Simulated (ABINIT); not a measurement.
# A GW chain in ABINIT: KBr (Pm-3m)

Wanted: ground state, empty states, screening and self-energy for KBr (Pm-3m).

Main program and level: ABINIT 10.8.3; LDA and many-body steps on it, plane waves.

**1. The starting structure**

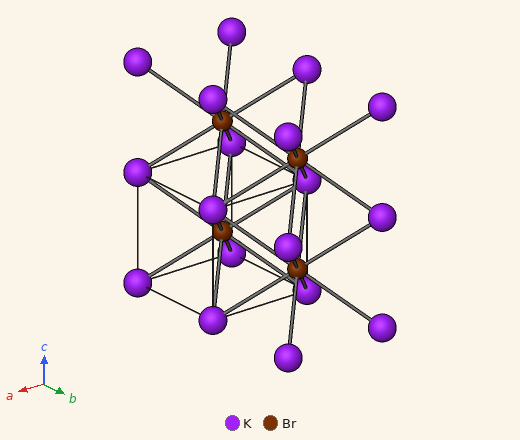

The starting structure, seen from a free direction (potassium purple, bromine brown). 1×2×2 cells are drawn. Some periodic images of atoms are drawn too.

The cell and positions are those that the Materials Project relaxed with its own functionals (PBE, PBE+U or r2SCAN), kept fixed. This is not the form that KBr usually takes at ambient conditions.

**2. Ground state**

This step: ABINIT 10.8.3; DFT, LDA, plane waves, norm-conserving pseudopotentials.

The ground-state density comes first.

run.abi reads:

```
acell 3*1.0 Angstrom
rprim 
  4.043499000000 0.000000000000 0.000000000000
  0.000000000000 4.043499000000 0.000000000000
  0.000000000000 0.000000000000 4.043499000000
ntypat 2
znucl 19 35
natom 2
typat 1 2
xred 
  0.000000000000 0.000000000000 0.000000000000
  0.500000000000 0.500000000000 0.500000000000
pp_dirpath "pseudos"
pseudos "K.upf, Br.upf"
ecut 32
ngkpt 6 6 6
nshiftk 1
shiftk 0 0 0
kptopt 1
chksymbreak 0
nband 13
occopt 1
tolvrs 1e-10
nstep 60
prtwf 0
optforces 0
optstress 0
indata_prefix "in"
outdata_prefix "out"
tmpdata_prefix "tmp"
```

Launch:

```sh
$ OMP_NUM_THREADS=1 mpirun -n 4 abinit run.abi > log
```

Numbers of over 12 decimals in the logs are rounded to 6 here.

The log of the run:

```text
.Version 10.8.3 of ABINIT. v10.8.2 released Aug 2026.

 Symmetries : space group Pm -3 m (#221); Bravais cP (primitive cubic)
================================================================================
 Values of the parameters that define the memory need of the present run
     intxc =       0    ionmov =       0      iscf =       7    lmnmax =       6
     lnmax =       6     mgfft =      40  mpssoang =       3    mqgrid =    3001
     natom =       2  nloc_mem =       1    nspden =       1   nspinor =       1
    nsppol =       1      nsym =      48    n1xccc =    2501    ntypat =       2
    occopt =       1   xclevel =       1
-    mband =          13        mffmem =           1         mkmem =           5
       mpw =        3876          nfft =       64000          nkpt =          20
================================================================================
  Rough estimation (10% accuracy) of disk space for files :
================================================================================

--------------------------------------------------------------------------------
------------- Echo of variables that govern the present computation ------------
--------------------------------------------------------------------------------
 -outvars: echo values of preprocessed input variables --------
            acell      1.8897261259E+00  1.8897261259E+00  1.8897261259E+00 Bohr

      chksymbreak           0
             ecut      3.20000000E+01 Hartree
-          fftalg         312

              ixc       -1012
              kpt      0.00000000E+00  0.00000000E+00  0.00000000E+00
                       1.66666667E-01  0.00000000E+00  0.00000000E+00
                       3.33333333E-01  0.00000000E+00  0.00000000E+00
                       5.00000000E-01  0.00000000E+00  0.00000000E+00
                       1.66666667E-01  1.66666667E-01  0.00000000E+00
                       3.33333333E-01  1.66666667E-01  0.00000000E+00
                       5.00000000E-01  1.66666667E-01  0.00000000E+00
                       3.33333333E-01  3.33333333E-01  0.00000000E+00
                       5.00000000E-01  3.33333333E-01  0.00000000E+00
   [... 9 further rows ...]
                       5.00000000E-01  5.00000000E-01  3.33333333E-01
                       5.00000000E-01  5.00000000E-01  5.00000000E-01
         kptrlatt        6    0    0      0    6    0      0    0    6
          kptrlen      4.58466342E+01
P           mkmem           5
            natom           2
            nband          13
            ngfft          40      40      40
             nkpt          20
            nstep          60
             nsym          48
           ntypat           2
              occ      2.000000  2.000000  2.000000  2.000000  2.000000  2.000000
                       2.000000  2.000000  0.000000  0.000000  0.000000  0.000000
                       0.000000
        optforces           0
        optstress           0
            prtwf           0
            rprim      4.0434990000E+00  0.0000000000E+00  0.0000000000E+00
[...]
spgroup         221

           tolvrs      1.00000000E-10

             xred      0.0000000000E+00  0.0000000000E+00  0.0000000000E+00
[...]
znucl       19.00000   35.00000

================================================================================

 chkinp: Checking input parameters for consistency.

================================================================================
== DATASET  1 ==================================================================
-   mpi_nproc: 4, omp_nthreads: 1 (-1 if OMP is not activated)

--- !DatasetInfo
iteration_state: {dtset: 1, }
dimensions: {natom: 2, nkpt: 20, mband: 13, nsppol: 1, nspinor: 1, nspden: 1, mpw: 3876, }
cutoff_energies: {ecut:  32.0, pawecutdg:  -1.0, }
electrons: {nelect:   1.60000000E+01, charge:   0.00000000E+00, occopt:   1.00000000E+00, tsmear:   1.00000000E-02, }

 Real(R)+Recip(G) space primitive vectors, cartesian coordinates (Bohr,Bohr^-1):
 R(1)=  7.6411057  0.0000000  0.0000000  G(1)=  0.1308711  0.0000000  0.0000000
 R(2)=  0.0000000  7.6411057  0.0000000  G(2)=  0.0000000  0.1308711  0.0000000
 R(3)=  0.0000000  0.0000000  7.6411057  G(3)=  0.0000000  0.0000000  0.1308711
 Unit cell volume ucvol=  4.4613739E+02 bohr^3
 Angles (23,13,12)=  9.00000000E+01  9.00000000E+01  9.00000000E+01 degrees

 getcut: wavevector=  0.0000  0.0000  0.0000  ngfft=  40  40  40
         ecut(hartree)=     32.000   => boxcut(ratio)=   2.05572

--- Pseudopotential description ------------------------------------------------
- K Generated using ONCVPSP code by D. R. Hamann
- 19.00000   9.00000  180309                  znucl, zion, pspdat
12 -1012 2 -1 2170                            pspcod,pspxc,lmax,lloc,mmax
     nproj     2     2     2
  pspatm : epsatm=    8.21740868
         --- l  ekb(1:nproj) -->
[...]
pspatm: atomic psp has been read  and splines computed

- Br Generated using ONCVPSP code by D. R. Hamann
- 35.00000   7.00000  180309                  znucl, zion, pspdat
12 -1012 2 -1 1084                            pspcod,pspxc,lmax,lloc,mmax
     nproj     2     2     2
  pspatm : epsatm=   10.24179696
         --- l  ekb(1:nproj) -->
[...]
2    2.423121    0.400160
 pspatm: atomic psp has been read  and splines computed

   2.95347290E+02                                ecore*ucvol(ha*bohr**3)
--------------------------------------------------------------------------------

_setup2: Arith. and geom. avg. npw (full set) are    3858.338    3858.319

================================================================================

--- !BeginCycle
iteration_state: {dtset: 1, }
solver: {iscf: 7, nstep: 60, nline: 4, wfoptalg: 0, }
tolerances: {tolvrs: 1.00E-10, }

     iter   Etot(hartree)      deltaE(h)  residm     vres2
 ETOT  1  -45.807253811317    -4.581E+01 4.106E-02 6.389E+01
 ETOT  2  -45.827218190999    -1.996E-02 2.124E-02 1.533E+00
 ETOT  3  -45.827415010310    -1.968E-04 2.737E-03 5.344E-01
 ETOT  4  -45.827453503118    -3.849E-05 4.470E-04 6.214E-03
 ETOT  5  -45.827453806413    -3.033E-07 3.262E-04 3.973E-05
 ETOT  6  -45.827453809949    -3.537E-09 3.895E-04 3.577E-06
 ETOT  7  -45.827453810436    -4.868E-10 3.137E-04 8.725E-08
 ETOT  8  -45.827453810456    -2.032E-11 5.596E-04 1.060E-09
 ETOT  9  -45.827453810458    -1.592E-12 3.418E-04 6.624E-12

 At SCF step    9       vres2   =  6.62E-12 < tolvrs=  1.00E-10 =>converged.

--- !ResultsGS
iteration_state: {dtset: 1, }
comment   : Summary of ground state results
lattice_vectors:
- [  7.6411057,   0.0000000,   0.0000000, ]
- [  0.0000000,   7.6411057,   0.0000000, ]
- [  0.0000000,   0.0000000,   7.6411057, ]
lattice_lengths: [   7.64111,    7.64111,    7.64111, ]
lattice_angles: [ 90.000,  90.000,  90.000, ] # degrees, (23, 13, 12)
lattice_volume:   4.4613739E+02
convergence: {deltae: -1.592E-12, res2:  6.624E-12, residm:  3.418E-04, diffor:  0.000E+00, }
etotal    :  -4.58274538E+01
entropy   :   0.00000000E+00
fermie    :   3.43260101E-02
cartesian_stress_tensor: null
pressure_GPa: null
xred      :
- [  0.0000E+00,   0.0000E+00,   0.0000E+00,  K]
- [  5.0000E-01,   5.0000E-01,   5.0000E-01, Br]
cartesian_forces: null
force_length_stats: {min: null, max: null, mean: null, }

 Integrated electronic density in atomic spheres:
 ------------------------------------------------
 Atom  Sphere_radius  Integrated_density
    1        2.00000          6.89846221
    2        2.00000          4.21823221
================================================================================

 ----iterations are completed or convergence reached----

 Mean square residual over all n,k,spin=   30.877E-07; max=  34.182E-05
 reduced coordinates (array xred) for    2 atoms
       0.000000000000      0.000000000000      0.000000000000
       0.500000000000      0.500000000000      0.500000000000
 rms dE/dt=  0.0000E+00; max dE/dt=  0.0000E+00; dE/dt below (all hartree)
    1       0.000000000000      0.000000000000      0.000000000000
    2       0.000000000000      0.000000000000      0.000000000000

 cartesian coordinates (angstrom) at end:
    1      0.000000     0.000000     0.000000
    2      2.021749     2.021749     2.021749
 length scales=  1.889726125908  1.889726125908  1.889726125908 bohr
              =  1.000000000000  1.000000000000  1.000000000000 angstroms
 prteigrs : about to open file out_EIG
 Fermi (or HOMO) energy (hartree) =   0.03433   Average Vxc (hartree)=  -0.31065
 Eigenvalues (hartree) for nkpt=  20  k points:
 kpt#   1, nband= 13, wtk=  0.00463, kpt=  0.0000  0.0000  0.0000 (reduced coord)
  -1.00646   -0.43803   -0.40435   -0.40435   -0.40435    0.02448    0.02448    0.02448
   0.16197    0.23988    0.23988    0.38272    0.38272
 prteigrs : prtvol=0 or 1, do not print more k-points.

--- !EnergyTerms
iteration_state     : {dtset: 1, }
comment             : Components of total free energy in Hartree
kinetic             :  1.46295787532598E+01
hartree             :  8.58922404374417E+00
xc                  : -1.14049161705003E+01
Ewald energy        : -3.07476838419159E+01
psp_core            :  6.62009723704096E-01
local_psp           : -3.41443832685343E+01
non_local_psp       :  6.58871694978439E+00
total_energy        : -4.58274538104581E+01
total_energy_eV     : -1.24702854630623E+03
band_energy         : -5.31307535367198E+00

== END DATASET(S) ==============================================================
================================================================================

 -outvars: echo values of variables after computation  --------
           etotal     -4.5827453810E+01
            nband          13
             nkpt          20
          spgroup         221
 [... the other variables as echoed above ...]

 Calculation completed.
```

The job ended after 9.2 s (4 MPI ranks of Arm Neoverse V1, shared host; peak memory 0.29 GiB).

Numbers from this step:

```
total energy               : -1247.0285 eV
gap                        : 3.473 eV
k of the valence top       : 0.5, 0.5, 0
k of the conduction bottom : 0, 0, 0
least direct gap           : 3.741 eV
```

The gap is indirect, with the least direct gap 0.27 eV higher.

**3. Bands along the symmetry lines**

Levels along a band path, at the cheap level, show where the edges lie and whether the meshes to come will hold them.

run.abi reads:

```
acell 3*1.0 Angstrom
rprim 
  4.043499000000 0.000000000000 0.000000000000
  0.000000000000 4.043499000000 0.000000000000
  0.000000000000 0.000000000000 4.043499000000
ntypat 2
znucl 19 35
natom 2
typat 1 2
xred 
  0.000000000000 0.000000000000 0.000000000000
  0.500000000000 0.500000000000 0.500000000000
pp_dirpath "pseudos"
pseudos "K.upf, Br.upf"
ecut 32
iscf -2
irdden 1
kptopt 0
nkpt 50
kpt 
  0.00000000 0.00000000 0.00000000
  0.00000000 0.06250000 0.00000000
  0.00000000 0.12500000 0.00000000
  0.00000000 0.18750000 0.00000000
  0.00000000 0.25000000 0.00000000
  0.00000000 0.31250000 0.00000000
  0.00000000 0.37500000 0.00000000
  0.00000000 0.43750000 0.00000000
  0.00000000 0.50000000 0.00000000
  0.06250000 0.50000000 0.00000000
  0.12500000 0.50000000 0.00000000
  0.18750000 0.50000000 0.00000000
  0.25000000 0.50000000 0.00000000
  0.31250000 0.50000000 0.00000000
  0.37500000 0.50000000 0.00000000
  0.43750000 0.50000000 0.00000000
  0.50000000 0.50000000 0.00000000
  0.43750000 0.43750000 0.00000000
  0.37500000 0.37500000 0.00000000
  0.31250000 0.31250000 0.00000000
  0.25000000 0.25000000 0.00000000
  0.18750000 0.18750000 0.00000000
  0.12500000 0.12500000 0.00000000
  0.06250000 0.06250000 0.00000000
  0.00000000 0.00000000 0.00000000
  0.06250000 0.06250000 0.06250000
  0.12500000 0.12500000 0.12500000
  0.18750000 0.18750000 0.18750000
  0.25000000 0.25000000 0.25000000
  0.31250000 0.31250000 0.31250000
  0.37500000 0.37500000 0.37500000
  0.43750000 0.43750000 0.43750000
  0.50000000 0.50000000 0.50000000
  0.43750000 0.50000000 0.43750000
  0.37500000 0.50000000 0.37500000
  0.31250000 0.50000000 0.31250000
  0.25000000 0.50000000 0.25000000
  0.18750000 0.50000000 0.18750000
  0.12500000 0.50000000 0.12500000
  0.06250000 0.50000000 0.06250000
  0.00000000 0.50000000 0.00000000
  0.50000000 0.50000000 0.50000000
  0.50000000 0.50000000 0.43750000
  0.50000000 0.50000000 0.37500000
  0.50000000 0.50000000 0.31250000
  0.50000000 0.50000000 0.25000000
  0.50000000 0.50000000 0.18750000
  0.50000000 0.50000000 0.12500000
  0.50000000 0.50000000 0.06250000
  0.50000000 0.50000000 0.00000000
istwfk *1
nband 15
nbdbuf 2
tolwfr 1e-08
nstep 40
prtwf 0
prtvol 0
indata_prefix "in"
outdata_prefix "out"
tmpdata_prefix "tmp"
```

The log of the run:

```text
.Version 10.8.3 of ABINIT. v10.8.2 released Aug 2026.

 Symmetries : space group Pm -3 m (#221); Bravais cP (primitive cubic)
[... echo of the input left out ...]
== DATASET  1 ==================================================================
-   mpi_nproc: 4, omp_nthreads: 1 (-1 if OMP is not activated)

--- !DatasetInfo
iteration_state: {dtset: 1, }
dimensions: {natom: 2, nkpt: 50, mband: 15, nsppol: 1, nspinor: 1, nspden: 1, mpw: 3900, }
cutoff_energies: {ecut:  32.0, pawecutdg:  -1.0, }
electrons: {nelect:   1.60000000E+01, charge:   0.00000000E+00, occopt:   1.00000000E+00, tsmear:   1.00000000E-02, }

 Real(R)+Recip(G) space primitive vectors, cartesian coordinates (Bohr,Bohr^-1):
 R(1)=  7.6411057  0.0000000  0.0000000  G(1)=  0.1308711  0.0000000  0.0000000
 R(2)=  0.0000000  7.6411057  0.0000000  G(2)=  0.0000000  0.1308711  0.0000000
 R(3)=  0.0000000  0.0000000  7.6411057  G(3)=  0.0000000  0.0000000  0.1308711
 Unit cell volume ucvol=  4.4613739E+02 bohr^3
 Angles (23,13,12)=  9.00000000E+01  9.00000000E+01  9.00000000E+01 degrees

 getcut: wavevector=  0.0000  0.0000  0.0000  ngfft=  40  40  40
         ecut(hartree)=     32.000   => boxcut(ratio)=   2.05572

--- Pseudopotential description ------------------------------------------------
- K Generated using ONCVPSP code by D. R. Hamann
- 19.00000   9.00000  180309                  znucl, zion, pspdat
12 -1012 2 -1 2170                            pspcod,pspxc,lmax,lloc,mmax
     nproj     2     2     2
  pspatm : epsatm=    8.21740868
         --- l  ekb(1:nproj) -->
             0   10.940065    0.829722
             1    4.437415    0.568178
             2   -3.386874   -1.066382
 pspatm: atomic psp has been read  and splines computed

- Br Generated using ONCVPSP code by D. R. Hamann
- 35.00000   7.00000  180309                  znucl, zion, pspdat
12 -1012 2 -1 1084                            pspcod,pspxc,lmax,lloc,mmax
     nproj     2     2     2
  pspatm : epsatm=   10.24179696
         --- l  ekb(1:nproj) -->
[...]
pspatm: atomic psp has been read  and splines computed

--------------------------------------------------------------------------------

================================================================================
 prteigrs : about to open file out_EIG
 Non-SCF case, kpt    1 (  0.00000  0.00000  0.00000), residuals and eigenvalues=
  5.40E-09  8.34E-09  1.90E-09  2.81E-09  6.07E-09  2.79E-09  4.18E-09  8.68E-09
  6.27E-09  2.71E-09  7.16E-09  6.80E-09  9.85E-09  1.15E-06  4.07E-07
 -1.0065E+00 -4.3803E-01 -4.0435E-01 -4.0435E-01 -4.0435E-01  2.4475E-02
  2.4475E-02  2.4475E-02  1.6197E-01  2.3988E-01  2.3988E-01  3.8272E-01
[...]
Non-SCF case, kpt    2 (  0.00000  0.06250  0.00000), residuals and eigenvalues=
  9.87E-09  6.56E-09  4.15E-09  5.93E-09  2.68E-09  6.95E-09  2.12E-09  4.55E-09
[...]
7.88E-09  6.59E-09  2.82E-09  7.71E-09  4.22E-09  6.45E-09  1.57E-09  3.35E-09
  6.81E-09  4.18E-09  9.61E-09  5.08E-09  6.93E-09  8.00E-09  6.26E-06
[...]
Non-SCF case, kpt   49 (  0.50000  0.50000  0.06250), residuals and eigenvalues=
[...]
Non-SCF case, kpt   50 (  0.50000  0.50000  0.00000), residuals and eigenvalues=
[...]
-1.0057E+00 -4.2910E-01 -4.0995E-01 -4.0995E-01 -4.0300E-01 -1.7839E-02
 -1.7839E-02  3.4326E-02  2.1484E-01  2.6362E-01  3.2307E-01  3.2307E-01
[...]
--- !ResultsGS
iteration_state: {dtset: 1, }
comment   : Summary of ground state results
lattice_vectors:
- [  7.6411057,   0.0000000,   0.0000000, ]
- [  0.0000000,   7.6411057,   0.0000000, ]
- [  0.0000000,   0.0000000,   7.6411057, ]
lattice_lengths: [   7.64111,    7.64111,    7.64111, ]
lattice_angles: [ 90.000,  90.000,  90.000, ] # degrees, (23, 13, 12)
lattice_volume:   4.4613739E+02
convergence: {deltae:  0.000E+00, res2:  0.000E+00, residm:  9.989E-09, diffor:  0.000E+00, }
etotal    :  -4.58274538E+01
entropy   :   0.00000000E+00
fermie    :   3.43260101E-02
cartesian_stress_tensor: null
pressure_GPa: null
xred      :
- [  0.0000E+00,   0.0000E+00,   0.0000E+00,  K]
- [  5.0000E-01,   5.0000E-01,   5.0000E-01, Br]
cartesian_forces: null
force_length_stats: {min: null, max: null, mean: null, }

 Integrated electronic density in atomic spheres:
 ------------------------------------------------
 Atom  Sphere_radius  Integrated_density
[...]
================================================================================

 ----iterations are completed or convergence reached----

 Mean square residual over all n,k,spin=   61.713E-10; max=  99.886E-10
 reduced coordinates (array xred) for    2 atoms
       0.000000000000      0.000000000000      0.000000000000
       0.500000000000      0.500000000000      0.500000000000

 cartesian coordinates (angstrom) at end:
    1      0.000000     0.000000     0.000000
    2      2.021749     2.021749     2.021749
 length scales=  1.889726125908  1.889726125908  1.889726125908 bohr
              =  1.000000000000  1.000000000000  1.000000000000 angstroms
 prteigrs : about to open file out_EIG
 Eigenvalues (hartree) for nkpt=  50  k points:
 kpt#   1, nband= 15, wtk=  1.00000, kpt=  0.0000  0.0000  0.0000 (reduced coord)
[...]
kpt#   2, nband= 15, wtk=  1.00000, kpt=  0.0000  0.0625  0.0000 (reduced coord)
[...]
kpt#   3, nband= 15, wtk=  1.00000, kpt=  0.0000  0.1250  0.0000 (reduced coord)
[...]
kpt#  49, nband= 15, wtk=  1.00000, kpt=  0.5000  0.5000  0.0625 (reduced coord)
  -1.00566   -0.42893   -0.40990   -0.40990   -0.40322   -0.01789   -0.01789    0.03162
   0.21699    0.26821    0.32168    0.32168    0.39708    0.39708    0.42833
 kpt#  50, nband= 15, wtk=  1.00000, kpt=  0.5000  0.5000  0.0000 (reduced coord)
  -1.00568   -0.42910   -0.40995   -0.40995   -0.40300   -0.01784   -0.01784    0.03433
   0.21484    0.26362    0.32307    0.32307    0.39809    0.39810    0.43185

== END DATASET(S) ==============================================================
================================================================================

 -outvars: echo values of variables after computation  --------
            nband          15
             nkpt          50
          spgroup         221
 [... the other variables as echoed above ...]

 Calculation completed.
```

Elapsed: 17 s, on 4 MPI ranks; peak memory 0.29 GiB; 67 s of CPU time.

Numbers from this step:

```yaml
gap: 3.473 eV
k_of_the_valence_top: 0.5, 0.5, 0
k_of_the_conduction_bottom: 0, 0, 0
least_direct_gap: 3.741 eV
```

The gap is 3.473 eV, as in the run before at this level.

Electronic bands along the path, in eV, zero at the top of the highest filled band; v1 is the highest filled band, c1 the lowest empty one:

```csv
point,v4,v3,v2,v1,c1,c2,c3,c4
Γ,-11.94,-0.27,-0.27,-0.27,3.47,5.59,5.59,9.48
X,-11.79,-2.02,-0.24,-0.24,6.14,6.90,7.35,8.72
M,-11.90,-1.42,-1.42,0.00,4.91,6.24,7.86,7.86
Γ,-11.94,-0.27,-0.27,-0.27,3.47,5.59,5.59,9.48
R,-12.05,-1.46,-1.46,-1.46,7.11,7.11,7.11,9.17
X,-11.79,-2.02,-0.24,-0.24,6.14,6.90,7.35,8.72
jump to R,-12.05,-1.46,-1.46,-1.46,7.11,7.11,7.11,9.17
M,-11.90,-1.42,-1.42,0.00,4.91,6.24,7.86,7.86
```

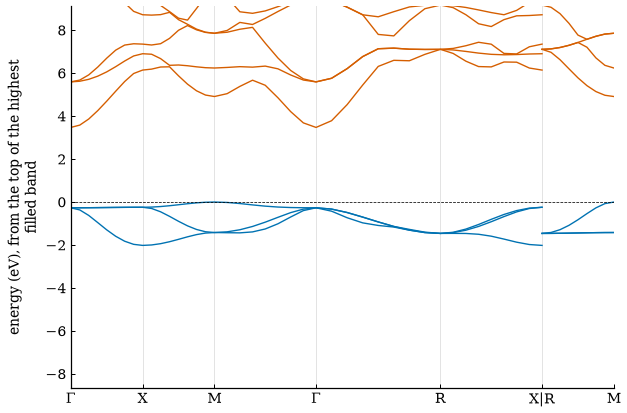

Electronic bands along the path; lines of filled and empty bands in two colours.

(Continued in part 2 of 2.)

[Paths, hosts, dates, memory and timing lines, banners, echoed tables and standing remarks are left out of the program output.]

[Logs are printed without paths, hosts, clocks, repeated set-up lines and the standing remarks that a program may print on its own settings, such as how far it seeks lower states.]

[Runs of the session that timed out or met a known fault of the program may be left out.]

[Hosts, paths, dates, database ids (printed as entryN), source tags and the programs' standing remarks are cut or masked in the printed files.]

[G0W0 gaps are taken among the corrected bands and points alone; a level outside them can change the order at an edge.]

[Where the unnamed code stands beside ABINIT at settings called matched, ABINIT's density can come from a denser mesh and the files from another edition; pairs whose starting gaps differed by over 0.03 eV were left out, so agreement reads better than it is.]
